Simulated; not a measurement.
## GaAs (F-43m): G0W0 under other settings

Aim: change settings of a G0W0 run on GaAs (F-43m) and see what moves.

Program: an electronic-structure code. Level of theory: G0W0 on PBE, plane waves, PAW. Results are calculated unless marked as measured.

**1. Starting point**

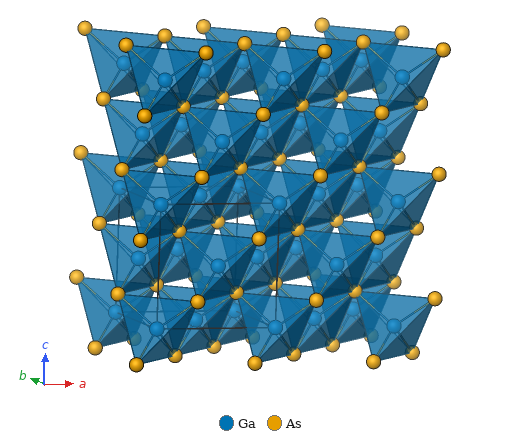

The starting structure, seen slightly off an axis (gallium blue, arsenic orange). 2×1×2 cells are drawn. This picture shows the conventional cell, with its axes. Some periodic images of atoms are drawn too.

The cell and positions come from the Crystallography Open Database and are kept as given unless a step says otherwise. The default PAW set here is soft_1. Its files were made with PBE.

**2. The base run: 6×6×6 mesh, 47 empty bands, screening to 60 eV**

Now the one-shot GW correction: screening in the RPA, then the self-energy of the levels asked for.

input.yaml reads:

```yaml
crystal:
  lattice:
    - [0.0, 2.82685, 2.82685]
    - [2.82685, 0.0, 2.82685]
    - [2.82685, 2.82685, 0.0]
  atoms:
    - { symbol: Ga, position: [0.0, 0.0, 0.0] }
    - { symbol: As, position: [0.25, 0.25, 0.25] }
kpoints:
  mp_grid: { grid: [6, 6, 6] }
hamiltonian:
  xc: pbe
  pseudopotentials: { kind: paw, paw: { folder: "./paw" } }
scf:
  occupations: { method: fixed }
gw:
  n_empty_bands: 47
  ecut_chi: 60
  qp_bands: [v2, c2]
  qp_kpoints: band_edges
  screening: { model: contour_deformation }
```

Run with:

```sh
> dft run input.yaml --threads 3 --pin off --max-ram 92160MiB --backend cuda --events-out ev --progress --plain --runs-dir out --devices 1 --max-vram 13GiB
```

Numbers of over 12 decimals in the logs are rounded to 6 here.

The log of the run:

```text
GPUs: using 1 of 1 available (devices: 1).
Engine: dft, x86_64-unknown-linux-gnu
Pseudopotentials: kind: paw
Pseudopotential: Ga, paw, valence charge 13, recommended cutoff 420 eV (normal), <dir>
Pseudopotential: As, paw, valence charge 15, recommended cutoff 420 eV (normal), <dir>
Functional definition: PBE
  parameter kappa = 0.804
  parameter beta = 0.066725
  exchange = pbe_x(kappa = kappa, mu = beta*pi^2/3)
  correlation = pbe_c(beta = beta)
device memory: the entry about to start is reckoned to put 0.5 GiB on a device that reports 77.3 GiB free (of which the cap on the GPU budget leaves the run 13.0 GiB)
GPU FFT provider: cuFFT
GPU libraries: cuBLAS 13.8.2, cuFFT 12.4.0, cuSOLVER 12.3.4
Crystal: 2 atoms, lattice volume = 45.179 Å³
Basis set: ecut = 420 eV, 893 PW (Γ)
Bands: 18, of which v1, the nominal top of the filled ones, is band 14 counted from 1 (13 counted from 0)
Symmetry: 24 space group operations
Space group: F-43m (ITA 216), of the structure as read, at distance tolerance 3.6e-5 Å
k-points: 16 of 216 (time reversal used)
Non-local potential: Ga, projectors of the file, l = 0: 2, l = 1: 2, l = 2: 3, l = 3: 1
Non-local potential: As, projectors of the file, l = 0: 2, l = 1: 2, l = 2: 3, l = 3: 1
PAW form: soft (Blöchl's): semilocal exchange-correlation on the pseudo side does not see the compensation charge
PAW one-centre angular grid: Ga, 590 points (default); XC on 64 Gauss nodes
PAW one-centre angular grid: As, 590 points (default); XC on 64 Gauss nodes
Initial density: superposition of atomic densities (chi_scale 0.1, normalization cell, long waves kept (reshape's long-wave potential 0.00 eV rms))
Initial wavefunctions: pseudopotential atomic-orbital guess
GPU buffer pool allocated for 19683 grid points (all kernels)
GPU transforms: local potential and band sums: pruned to the plane-wave sphere, on 25×27×27
Functional: x = pbe(κ = 0.804, μ = 0.219515), c = pbe(β = 0.066725)
SCF iter   1: F=—  HF=-8639.912317 eV  |F-HF|=—  |Δ(HF+E_count)|=         —  Δρ=4.43e-2  dr2=4.96e-1  ethr=3.10e-3  ⟨swp⟩=4.5  Hψ=1239  notcnv=0  defer=24
preconditioner: auto → none  [insulator: Δε(μ)=0.521 eV  Ē_g=15.728 eV  n_scr=14 (ndim 8)  ℏωp=23.4 eV  f_vac=0.001  ε∞_Penn≈3.2]
SCF iter   2: F=—  HF=-8639.839416 eV  |F-HF|=—  |Δ(HF+E_count)|=   7.29e-2  Δρ=1.89e-2  dr2=9.00e-2  ethr=1.77e-3  ⟨swp⟩=2.0  Hψ=454  notcnv=0  defer=26
SCF iter   3: F=—  HF=-8639.834101 eV  |F-HF|=—  |Δ(HF+E_count)|=   5.31e-3  Δρ=6.13e-3  dr2=9.70e-3  ethr=3.22e-4  ⟨swp⟩=2.1  Hψ=475  notcnv=0  defer=26
SCF iter   4: F=—  HF=-8639.826188 eV  |F-HF|=—  |Δ(HF+E_count)|=   7.91e-3  Δρ=9.50e-4  dr2=1.37e-4  ethr=3.46e-5  ⟨swp⟩=2.2  Hψ=475  notcnv=0  defer=27
[...]
E_hartree    = 2132.557420
  E_xc         = -133.989272
  E_vxc        = -130.083911  (∫ρ·V_xc dr)
  E_paw        = -4005.022870  (= ΣΔE_a)
  E_vpaw       = -519.429843  (= ΣTr[D̂ρ^β])
  E_aug_tail   = -0.000239  (compensation charges beyond the density's cutoff)
  E_ewald      = -2698.727786
  E_smearing   = -0.000000  (= −TS)
  E_closure    = 0.000000  (closes the sum)
  Σ components = -8639.826293   (vs F -8639.826293, Δ=0.00e0)
--- Band table (eV; the first three rows and the last of 16) ---
  k-point 0: bands = [... 10 lower, -4.7939, 7.9331, 7.9331, 7.9331, 8.4491, 11.6676, 11.6676, 11.6676]
  k-point 1: bands = [... 10 lower, -4.4733, 5.2230, 7.5527, 7.5527, 9.5664, 12.2146, 12.2146, 12.6171]
  k-point 2: bands = [... 10 lower, -3.6463, 2.5585, 7.0068, 7.0068, 9.1504, 12.6339, 12.6339, 15.1832]
  k-point 15: bands = [... 10 lower, -2.2491, 1.2558, 4.5909, 4.7343, 11.2099, 11.3881, 15.0493, 15.3507]
--- G₀W₀: contour deformation, 7 samples at zero and on the imaginary axis and 2 off it, 216 q-points, 47 empty bands' worth ---
  eigenvalues of the whole cell's RPA ε∞ on this k-mesh (on a slab, of 1 + 4πα/V) = 49.9960, 49.9960, 49.9960; static W/v taken at q = 0 is 0.020002
  gw.qp_kpoints: band_edges: 9 of 16 stored k-points solved, in 2 passes; an edge of the gap read off the rows below is read off those points alone
    valence top: of the k-points left out ik 8 came nearest to being solved in a further pass, in band 14 (counted from 1, as in the quasiparticle table): it holds the edge there only if its correction is more favourable than any solved in that band by at least 0.527 eV; those differ by 0.161 eV
    conduction bottom: of the k-points left out ik 11 came nearest to being solved in a further pass, in band 15 (counted from 1, as in the quasiparticle table): it holds the edge there only if its correction is more favourable than any solved in that band by at least 1.047 eV; those differ by 0.679 eV
  `?` marks the rows in doubt; gw_qp.tsv's column doubts and the gw_qp event give each row's grounds
    ik  band        ε_KS         Σx   Σc(E_QP)       V_xc       Z   E_QP_lin       E_QP  E_QP is
     0    13      7.9331   -16.8657     1.4058   -15.3218  0.7513     7.7941     7.7950  root
     0    14      7.9331   -16.8657     1.4058   -15.3218  0.7513     7.7941     7.7950  root
     0    15      8.4491   -12.0394    -3.3120   -16.0455  0.7613     9.1878     9.1432  root ?
     0    16     11.6676    -7.8370    -4.0482   -12.1900  0.7454    11.9787    11.9724  root
     1    13      7.5527   -16.5279     1.4885   -14.8767  0.7488     7.3888     7.3901  root
     1    14      7.5527   -16.5279     1.4885   -14.8767  0.7488     7.3888     7.3901  root
     1    15      9.5664   -10.4272    -3.4683   -14.3934  0.7573    10.0978    10.0643  root
     1    16     12.2146    -7.9984    -4.2039   -12.5239  0.7397    12.5435    12.5362  root
     2    13      7.0068   -16.3217     1.6975   -14.4264  0.7442     6.8069     6.8091  root
[...]
12    13      5.2564   -15.6704     2.3522   -13.0194  0.7214     4.9512     4.9576  root
    12    14      5.2564   -15.6704     2.3522   -13.0194  0.7214     4.9512     4.9576  root
    12    15      9.3994    -6.8910    -3.5591   -10.4650  0.7672     9.4144     9.4144  root
    12    16      9.5941    -8.1810    -3.5439   -11.9072  0.7617     9.7781     9.7763  root
[key lines of the parts left out:]
SCF converged after 7 iterations
Free energy (F): -8639.826293 eV
Fermi energy:    7.933069 eV
```

Wall time 21 s (1 × NVIDIA H100 80GB HBM3 (shared by 6 runs) with 3 threads of AMD EPYC 7R13 (Zen 3), shared host); peak memory 1 GiB; 7 s of CPU time.

Numbers from this step:

| Quantity | Value |
| --- | --- |
| bands summed | 61 |
| RPA ε∞ on this mesh (eigenvalues) | 50.00, 50.00, 50.00 |
| plane waves in the screening matrix | 59 |
| q-points in the mesh | 216 |
| G0W0 gap on the mesh | 1.348 eV |
| k of the valence top | 0, 0, 0 |
| k of the conduction bottom | 0, 0, 0 |
| starting gap on the mesh | 0.5160 eV |
| Z at the valence top | 0.7513 |
| Z at the conduction bottom | 0.7613 |
| least direct G0W0 gap on the computed points | 1.348 eV |

The gap on the mesh goes from 0.52 eV to 1.35 eV, a correction of +0.83 eV. The program marks an edge row as in doubt. Between the two edge states, bare exchange in place of the xc potential would open the gap by 5.55 eV, and correlation takes back 4.72 eV.

**3. Variant: fewer bands**

input.yaml, as its differences from that of step 2:

```diff
@@ -9,3 +9,3 @@
 kpoints:
-  mp_grid: { grid: [6, 6, 6] }
+  mp_grid: { grid: [4, 4, 4] }
 hamiltonian:
@@ -16,3 +16,3 @@
 gw:
-  n_empty_bands: 47
+  n_empty_bands: 34
   ecut_chi: 60
```

The log of the run:

```text
GPUs: using 1 of 1 available (devices: 1).
[...]
GPU FFT provider: cuFFT
GPU libraries: cuBLAS 13.8.2, cuFFT 12.4.0, cuSOLVER 12.3.4
Crystal: 2 atoms, lattice volume = 45.179 Å³
Basis set: ecut = 420 eV, 893 PW (Γ)
Bands: 18, of which v1, the nominal top of the filled ones, is band 14 counted from 1 (13 counted from 0)
[... 1 set-up line as in the run before ...]
[...]
k-points: 8 of 64 (time reversal used)
[...]
GPU buffer pool allocated for 19683 grid points (all kernels)
[...]
SCF iter   1: F=—  HF=-8639.764876 eV  |F-HF|=—  |Δ(HF+E_count)|=         —  Δρ=4.60e-2  dr2=5.43e-1  ethr=3.10e-3  ⟨swp⟩=4.5  Hψ=622  notcnv=0  defer=10
[...]
SCF iter   7: F=-8639.673071 eV  HF=-8639.673071 eV  |F-HF|=6.45e-8  |Δ(HF+E_count)|=   4.22e-7  Δρ=1.14e-5  dr2=4.49e-8  ethr=3.57e-10  ⟨swp⟩=4.0  Hψ=685  notcnv=0
SCF 1 converged in 7 iterations: F = -8639.673071 eV  dr2 = 4.49e-8
[...]
NSCF: frozen V_eff on 8 k-points
[...]
G₀W₀ screening: q 1/8
[... further progress lines ...]
[...]
SCF converged after 7 iterations
Free energy (F): -8639.673071 eV
[...]
Internal energy: -8639.673071 eV  (E = F + TS)
E sigma→0 (E₀):  -8639.673071 eV
Fermi energy:    7.972274 eV
[...]
--- Band table (eV; the first three rows and the last of 8) ---
  k-point 0: bands = [... 10 lower, -4.7569, 7.9723, 7.9723, 7.9723, 8.4793, 11.6785, 11.6785, 11.6785]
  k-point 1: bands = [... 10 lower, -4.0637, 3.8250, 7.2901, 7.2901, 9.4073, 12.5477, 12.5477, 13.9238]
  k-point 2: bands = [... 10 lower, -2.9882, 1.3203, 6.8251, 6.8251, 8.9575, 12.5878, 12.5878, 15.7167]
  k-point 7: bands = [... 10 lower, -2.1869, 1.3227, 4.4292, 4.6184, 12.5822, 12.6837, 13.3590, 14.0055]
[...]
bands read: the sum over 48 bands ends inside a degenerate multiplet in 3 slots, whose members it reads at an even weight; the widest, k=0: bands 47 to 49 (counted from 1) at 2/3 each
[...]
0    13      7.9723   -17.1616     1.8001   -15.3223  0.7599     7.9330     7.9330  root
     0    14      7.9723   -17.1616     1.8001   -15.3223  0.7599     7.9330     7.9330  root
     0    15      8.4793   -11.6241    -3.6007   -16.0509  0.7673     9.3472     9.3053  root
     0    16     11.6785    -7.7325    -4.0543   -12.1841  0.7539    12.0814    12.0759  root
     1    13      7.2901   -16.6131     1.9229   -14.6082  0.7552     7.2078     7.2080  root
     1    14      7.2901   -16.6131     1.9229   -14.6082  0.7552     7.2078     7.2080  root
     1    15      9.4073    -9.5859    -3.6613   -13.8137  0.7662     9.9885     9.9738  root
     1    16     12.5477    -7.8020    -4.2726   -12.4777  0.7515    12.9574    12.9508  root
[...]
6    13      5.2848   -15.7949     2.5742   -13.0122  0.7288     5.0744     5.0763  root
     6    14      5.2848   -15.7949     2.5742   -13.0122  0.7288     5.0744     5.0763  root
     6    15      9.4175    -6.7456    -3.6311   -10.4445  0.7757     9.4854     9.4852  root
     6    16      9.6179    -8.0198    -3.6089   -11.8818  0.7703     9.8732     9.8709  root
```

Run time: 17 s. Hardware: 1 × NVIDIA H100 80GB HBM3 (shared by 6 runs) with 3 threads; peak memory 1 GiB; 4.2 s of CPU time.

Against the base:

| setting | base | variant |
| --- | --- | --- |
| mesh | 6×6×6 | 4×4×4 |
| empty bands | 47 | 34 |

| quantity | variant | base |
| --- | --- | --- |
| starting gap on the mesh | 0.507 | 0.516 |
| G0W0 gap on the mesh | 1.372 | 1.348 |
| least direct G0W0 gap on the computed points | 1.372 | 1.348 |
| Z at the valence top | 0.760 | 0.751 |
| Z at the conduction bottom | 0.767 | 0.761 |

**4. Results**

```
base        : 1.35 eV, 21 s
fewer bands : 1.37 eV, 17 s
```

Fewer bands: the gap moves by +0.02 eV; such settings are too crude to quote. The variant differs from the base in mesh and empty bands together, so the change can't be laid to one of them. All runs here use a coarse mesh and modest cutoffs; they test settings and are not final values. The 6×6×6 mesh is coarse for this cell (its supercell is 24 Å along the shortest edge). The RPA ε∞ on it, from the PBE start, is 50.00; such meshes misread the long-range screening, most where the gap is narrow. The RPA ε∞ on this mesh reaches over 25; with a narrow direct gap a coarse mesh can overstate it, and the correction is then too small. The many-body steps are scalar-relativistic: spin-orbit coupling is not in them. The program marks a band-edge row as in doubt, so the gap is less sure than its digits.

[Paths, hosts, dates, memory and timing lines, banners, echoed tables and standing remarks are left out of the program output.]

[Logs are printed without paths, hosts, clocks, repeated set-up lines and the standing remarks that a program may print on its own settings, such as how far it seeks lower states.]

[Runs of the session that timed out or met a known fault of the program may be left out.]

[Cells called generated may have been cut or substituted from an entry of the Crystallography Open Database or the Materials Project.]

[Hosts, paths, dates, database ids (printed as entryN), source tags and the programs' standing remarks are cut or masked in the printed files.]
